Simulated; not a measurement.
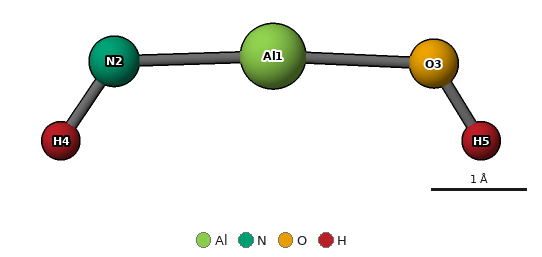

*The input geometry (ball-and-stick view, seen on its broad side; atoms are numbered from 1 in the order of the input). Sticks mark near contacts.*

Bond lengths as drawn: Al–N 1.67 Å, Al–O 1.69 Å, H–N 1.01 Å and H–O 0.96 Å.

# Geometry relaxation, with input and output: AlNH2O

System: AlNH2O.
Method: RKS PBE0-D4/def2-TZVP.

Figures and captions count atoms from 1; the log counts them from 0 in places.

Input
```yaml
crystal:
  periodic: [false, false, false]
  atoms:
    - {symbol: Al, position_ang: [-1.436703, -0.936047, -0.101887]}
    - {symbol: N, position_ang: [-2.654597, -0.032837, -0.808723]}
    - {symbol: O, position_ang: [-0.289321, -1.951280, 0.621360]}
    - {symbol: H, position_ang: [-3.598001, -0.349842, -0.985400]}
    - {symbol: H, position_ang: [-0.465967, -2.851918, 0.888337]}
basis:
  gaussian: {orbitals: def2-TZVP}
hamiltonian: {xc: pbe0, dispersion: d4}
relax: {f_tol: 0.005, max_steps: 200}
```

Machine: 8 threads of Oxide Virtual Turin-like, 27 GiB of memory available, shared host.

Command:
```bash
dft run in.yaml --threads 8 --pin off --events-out ev --progress --plain --max-ram 19148MiB
```

What the program printed
```
Functional definition: PBE0
  name "PBE0"
  cite "Adamo & Barone, J. Chem. Phys. 110, 6158 (1999) doi:10.1063/1.478522"
  cite "Perdew, Burke & Ernzerhof, Phys. Rev. Lett. 77, 3865 (1996) doi:10.1103/PhysRevLett.77.3865"
  parent pbe
  parameter a = 0.25
  parameter kappa = 0.804
  parameter beta = 0.06672455060314922
  exchange = (1 - a)*pbe_x(kappa = kappa, mu = beta*pi^2/3) + a*exact_x
  correlation = pbe_c(beta = beta)
673 factors; their error is unknown
mean field evaluation 1: about -10144.4117 eV, gradient 9.2e1 eV
mean field evaluation 2: about -10068.4586 eV, gradient 1.6e2 eV
mean field evaluation 4: about -10160.2857 eV, gradient 1.9e1 eV
mean field evaluation 8: about -10160.8970 eV, gradient 1.6e-1 eV
mean field evaluation 16: about -10160.9168 eV, gradient 2.0e-4 eV
mean field -10160.91683988 eV, -373.4068065487 hartree, gradient 6.5e-5 eV, S^2 0.000000; 0 other end points of the search recorded, 0 dependent functions left out
the calculation of the forces begins
reference -10160.91686617 eV, -373.4068075148 hartree; 15, 15 occupied and 96, 96 virtual orbitals, 673 factors
relax step   1: F+E_penalty+E_count = -10160.97461436 eV  Δ(F+E_penalty+E_count) = +0.000e0 eV  max|allowed force component| = 7.243e-1 eV/Å  Δτ_max = 0.0000 Å  (28 SCF iters, accepted)
these checks for a lower state are left out or cut short: starts, cluster_reference, orbital_swaps, neighbouring_geometries, increment
673 factors; their error is unknown
mean field -10160.97787589 eV, -373.4090495807 hartree, gradient 1.2e-5 eV, S^2 0.000000; 0 other end points of the search recorded, 0 dependent functions left out
[... from here on the field's lines of each further geometry are left out, up to the last ...]
relax step   2: F+E_penalty+E_count = -10161.03568051 eV  Δ(F+E_penalty+E_count) = -6.107e-2 eV  max|allowed force component| = 5.672e-1 eV/Å  Δτ_max = 0.0632 Å  (32 SCF iters, accepted)
relax step   3: F+E_penalty+E_count = -10161.12695859 eV  Δ(F+E_penalty+E_count) = -9.128e-2 eV  max|allowed force component| = 5.761e-1 eV/Å  Δτ_max = 0.1912 Å  (37 SCF iters, accepted)
relax step   4: F+E_penalty+E_count = -10161.13260786 eV  Δ(F+E_penalty+E_count) = -5.649e-3 eV  max|allowed force component| = 1.001e0 eV/Å  Δτ_max = 0.1113 Å  (38 SCF iters, accepted)
relax step   5: F+E_penalty+E_count = -10161.15485786 eV  Δ(F+E_penalty+E_count) = -2.225e-2 eV  max|allowed force component| = 2.208e-1 eV/Å  Δτ_max = 0.2000 Å  (35 SCF iters, accepted)
relax step   6: F+E_penalty+E_count = -10161.16072377 eV  Δ(F+E_penalty+E_count) = -5.866e-3 eV  max|allowed force component| = 2.636e-1 eV/Å  Δτ_max = 0.0637 Å  (31 SCF iters, accepted)
relax step   7: F+E_penalty+E_count = -10161.16138299 eV  Δ(F+E_penalty+E_count) = -6.592e-4 eV  max|allowed force component| = 2.242e-1 eV/Å  Δτ_max = 0.0417 Å  (32 SCF iters, accepted)
relax step   8: F+E_penalty+E_count = -10161.15426137 eV  Δ(F+E_penalty+E_count) = +7.122e-3 eV  max|allowed force component| = 3.766e-1 eV/Å  Δτ_max = 0.1701 Å  (35 SCF iters, rejected (line search))
relax step   9: F+E_penalty+E_count = -10161.16500426 eV  Δ(F+E_penalty+E_count) = -3.621e-3 eV  max|allowed force component| = 2.896e-2 eV/Å  Δτ_max = 0.0386 Å  (30 SCF iters, accepted)
relax step  10: F+E_penalty+E_count = -10161.16509236 eV  Δ(F+E_penalty+E_count) = -8.811e-5 eV  max|allowed force component| = 9.713e-3 eV/Å  Δτ_max = 0.0094 Å  (31 SCF iters, accepted)
relax step  11: F+E_penalty+E_count = -10161.16510967 eV  Δ(F+E_penalty+E_count) = -1.731e-5 eV  max|allowed force component| = 1.760e-2 eV/Å  Δτ_max = 0.0059 Å  (31 SCF iters, accepted)
relax step  12: F+E_penalty+E_count = -10161.16504918 eV  Δ(F+E_penalty+E_count) = +6.050e-5 eV  max|allowed force component| = 6.201e-2 eV/Å  Δτ_max = 0.0033 Å  (33 SCF iters, rejected (line search))
the calculation of the forces begins
reference -10161.10703239 eV, -373.4137959946 hartree; 15, 15 occupied and 96, 96 virtual orbitals, 673 factors
relax step  13: F+E_penalty+E_count = -10161.16512010 eV  Δ(F+E_penalty+E_count) = -1.042e-5 eV  max|allowed force component| = 3.260e-3 eV/Å  Δτ_max = 0.0016 Å  (33 SCF iters, accepted)
```

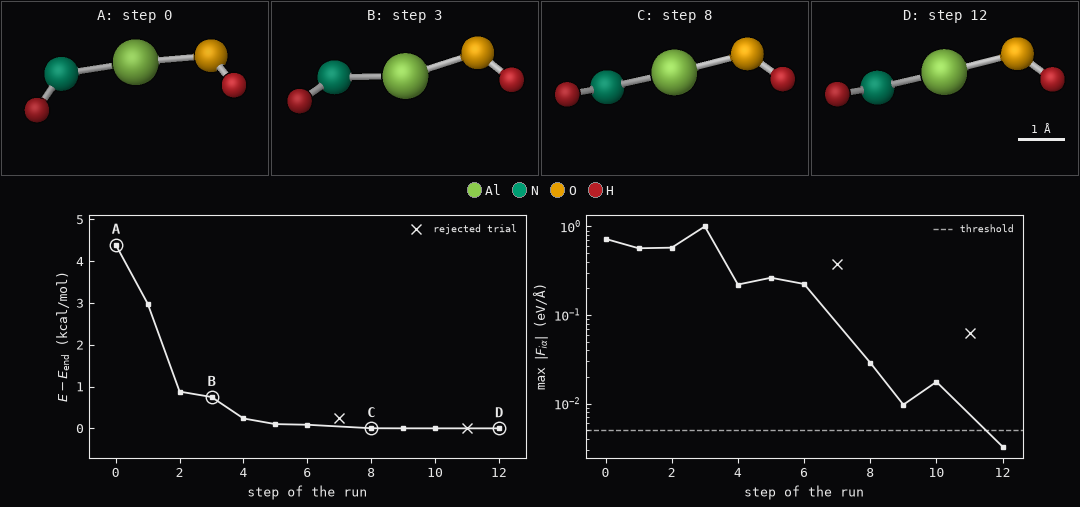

*Frames of the relaxation (ball-and-stick view, seen at a tilt) above the curves, on which the letters mark them (the first geometry is step 0 here and step 1 in the log).*

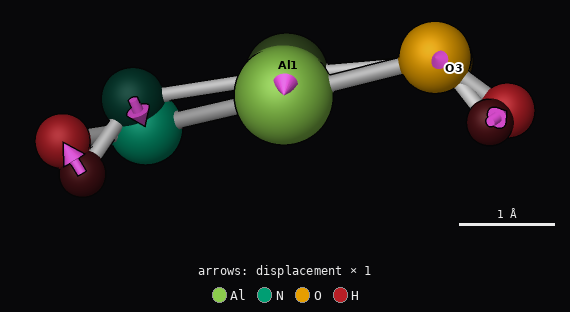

*Start (faint) and end (solid) with the displacements as pink arrows, at true length (ball-and-stick view, seen at a tilt). The two geometries are laid on each other by the best rigid fit.*

The energy falls by 4.39 kcal/mol in 12 geometry steps. Largest force component: 0.72 eV/Å at the start, 0.0033 eV/Å at the end. The line search rejected the trial steps at points 7, 11 (counted from 0) and went back. The largest move after the best rigid fit is that of H4, 0.41 Å. By element the largest moves are H 0.41 Å, N 0.37 Å, Al 0.35 Å, O 0.20 Å. Among the contacts that change: Al1–O3 1.694 → 1.673 Å, Al1–N2 1.673 → 1.665 Å. Among the angles that change: N2–Al1–O3 175.5° → 163.4°, Al1–O3–H5 124.0° → 129.7°. (Atoms are counted from 1 in the order of the input.)

```
673 factors; their error is unknown
mean field -10161.10700546 eV, -373.4137950050 hartree, gradient 5.4e-5 eV, S^2 0.000000; 1 other end points of the search recorded, 0 dependent functions left out
the calculation of the forces begins
reference -10161.10703239 eV, -373.4137959946 hartree; 15, 15 occupied and 96, 96 virtual orbitals, 673 factors
Total energy: -10161.16514702 eV, -373.4159316680 hartree
Atom 0 at    -1.705042    -1.147644     0.042024 Å, force     0.001587    -0.000592     0.000732 eV/Å
Atom 1 at    -2.606363    -0.256276    -1.037548 Å, force     0.001459    -0.000194    -0.000902 eV/Å
Atom 2 at    -0.443748    -1.919734     0.825197 Å, force     0.001002    -0.002289     0.000410 eV/Å
Atom 3 at    -3.575196     0.010979    -0.936730 Å, force    -0.003259     0.001190    -0.000265 eV/Å
Atom 4 at    -0.114240    -2.809249     0.720744 Å, force    -0.000789     0.001885     0.000025 eV/Å
Dipole moment:     0.208236    -0.598124     0.430538 e Å
```

Trajectory as extended XYZ (Å, eV, eV/Å), 13 frames, from step=1 to step=13
```
5
Properties=species:S:1:pos:R:3:forces:R:3 step=1 energy=-10160.97461
Al   -1.4367   -0.9360   -0.1019   -0.6588  -0.7243   0.0567
N    -2.6546   -0.0328   -0.8087    0.6079   0.1687   0.1259
O    -0.2893   -1.9513    0.6214   -0.0074   0.5920  -0.2151
H    -3.5980   -0.3498   -0.9854    0.0536  -0.0449   0.0349
H    -0.4660   -2.8519    0.8883    0.0046   0.0085  -0.0023
5
Properties=species:S:1:pos:R:3:forces:R:3 step=2 energy=-10161.03568
Al   -1.4787   -0.9831   -0.0978   -0.4345  -0.5672   0.0922
N    -2.6443   -0.0342   -0.8194    0.3620   0.1587   0.0355
O    -0.2933   -1.9398    0.6304   -0.0091   0.3566  -0.1373
H    -3.6011   -0.3136   -0.9886    0.0381  -0.0014   0.0205
H    -0.4272   -2.8512    0.8890    0.0434   0.0533  -0.0108
5
Properties=species:S:1:pos:R:3:forces:R:3 step=3 energy=-10161.12696
Al   -1.6050   -1.1246   -0.0745   -0.2041   0.0142  -0.0095
N    -2.6145   -0.0523   -0.8763   -0.1786  -0.2224   0.0639
O    -0.3133   -1.9090    0.6757   -0.1478  -0.4295   0.0002
H    -3.6220   -0.1825   -0.9918    0.4852   0.0616   0.0701
H    -0.2898   -2.8536    0.8806    0.0453   0.5761  -0.1246
5
Properties=species:S:1:pos:R:3:forces:R:3 step=4 energy=-10161.13261
Al   -1.6849   -1.1997   -0.0552    0.1245   0.1172   0.0995
N    -2.5810   -0.1033   -0.9453   -0.6867  -0.0830   0.0069
O    -0.3635   -1.8805    0.7368    0.0002  -1.0006   0.0083
H    -3.6084   -0.1008   -0.9526    0.6458   0.0254  -0.0360
H    -0.2068   -2.8376    0.8299   -0.0839   0.9409  -0.0787
5
Properties=species:S:1:pos:R:3:forces:R:3 step=5 energy=-10161.15486
Al   -1.6657   -1.1105    0.0236   -0.0191  -0.0195   0.0768
N    -2.5955   -0.2565   -1.0730   -0.1154   0.0098   0.0778
O    -0.4500   -1.9103    0.8661    0.0212  -0.2149  -0.1785
H    -3.5699   -0.0354   -0.8883    0.1305   0.0038  -0.0785
H    -0.1635   -2.8092    0.6853   -0.0173   0.2208   0.1023
5
Properties=species:S:1:pos:R:3:forces:R:3 step=6 energy=-10161.16072
Al   -1.6729   -1.1272    0.0117   -0.1315   0.0316  -0.0441
N    -2.5928   -0.2058   -1.0346    0.0166  -0.0351   0.0345
O    -0.4342   -1.9146    0.8095    0.0004   0.2308   0.0483
H    -3.5863   -0.0539   -0.9154    0.0103   0.0363  -0.0234
H    -0.1583   -2.8205    0.7424    0.1042  -0.2636  -0.0153
5
Properties=species:S:1:pos:R:3:forces:R:3 step=7 energy=-10161.16138
Al   -1.6922   -1.1340    0.0263   -0.1935   0.0946  -0.1771
N    -2.5990   -0.2197   -1.0454    0.0037  -0.0941   0.1466
O    -0.4503   -1.9251    0.8098    0.1790  -0.2242   0.0580
H    -3.5863   -0.0224   -0.9221    0.1131  -0.0002  -0.0172
H    -0.1167   -2.8207    0.7451   -0.1023   0.2239  -0.0103
5
Properties=species:S:1:pos:R:3:forces:R:3 step=8 energy=-10161.15426 accepted=F
Al   -1.7303   -1.1621    0.0532    0.1982  -0.1121   0.2520
N    -2.6583   -0.3771   -1.0714    0.2105  -0.0817  -0.1810
O    -0.5264   -1.9722    0.8909   -0.2944   0.3766   0.0004
H    -3.5097    0.1286   -0.9234   -0.3317   0.1673   0.0208
H    -0.0199   -2.7392    0.6643    0.2174  -0.3501  -0.0922
5
Properties=species:S:1:pos:R:3:forces:R:3 step=9 energy=-10161.16500
Al   -1.7054   -1.1514    0.0357    0.0136  -0.0193   0.0290
N    -2.6069   -0.2514   -1.0342   -0.0205   0.0200  -0.0268
O    -0.4454   -1.9215    0.8213    0.0057   0.0095   0.0059
H    -3.5772    0.0119   -0.9374    0.0045  -0.0030  -0.0003
H    -0.1098   -2.8095    0.7283   -0.0033  -0.0072  -0.0078
5
Properties=species:S:1:pos:R:3:forces:R:3 step=10 energy=-10161.16509
Al   -1.7078   -1.1484    0.0438    0.0097  -0.0019  -0.0039
N    -2.6065   -0.2589   -1.0399   -0.0065   0.0007   0.0041
O    -0.4466   -1.9211    0.8261    0.0007   0.0001   0.0047
H    -3.5736    0.0142   -0.9359   -0.0002   0.0005  -0.0031
H    -0.1101   -2.8076    0.7196   -0.0037   0.0006  -0.0018
5
Properties=species:S:1:pos:R:3:forces:R:3 step=11 energy=-10161.16511
Al   -1.7037   -1.1473    0.0413   -0.0130   0.0083  -0.0083
N    -2.6069   -0.2552   -1.0368    0.0176  -0.0107   0.0080
O    -0.4426   -1.9197    0.8249   -0.0017   0.0018  -0.0027
H    -3.5762    0.0103   -0.9374   -0.0030  -0.0001   0.0033
H    -0.1152   -2.8101    0.7216    0.0001   0.0008  -0.0004
5
Properties=species:S:1:pos:R:3:forces:R:3 step=12 energy=-10161.16505 accepted=F
Al   -1.7048   -1.1478    0.0425    0.0175  -0.0104   0.0141
N    -2.6052   -0.2546   -1.0353   -0.0620   0.0245  -0.0098
O    -0.4403   -1.9176    0.8239    0.0096  -0.0440  -0.0065
H    -3.5766    0.0090   -0.9384    0.0478  -0.0128  -0.0043
H    -0.1177   -2.8108    0.7210   -0.0128   0.0426   0.0064
5
Properties=species:S:1:pos:R:3:forces:R:3 step=13 energy=-10161.16512
Al   -1.7050   -1.1476    0.0420    0.0016  -0.0006   0.0007
N    -2.6064   -0.2563   -1.0375    0.0015  -0.0002  -0.0009
O    -0.4437   -1.9197    0.8252    0.0010  -0.0023   0.0004
H    -3.5752    0.0110   -0.9367   -0.0033   0.0012  -0.0003
H    -0.1142   -2.8092    0.7207   -0.0008   0.0019   0.0000
```

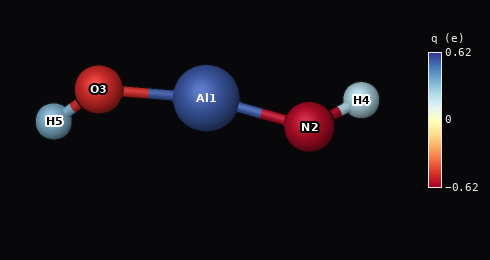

*Mulliken charges, as the colour of each atom (ball-and-stick view, seen at a tilt; atoms are numbered from 1 in the order of the input; Mulliken charges depend strongly on the basis).*

By element: Al +0.55, N −0.59, O −0.51 and H +0.22 to +0.33 e.

Results in brief

```tsv
quantity	value
outcome	converged
total energy	−10161.1651 eV
mean-field energy	−10161.1070 eV
dispersion energy	−0.0581 eV
SCF solution under orbital rotations	stable
largest force (length of the vector) at the end	0.003 eV/Å
dipole moment	3.68 D
wall time	18 s (CPU time 62 s)
peak memory	0.61 GiB
```
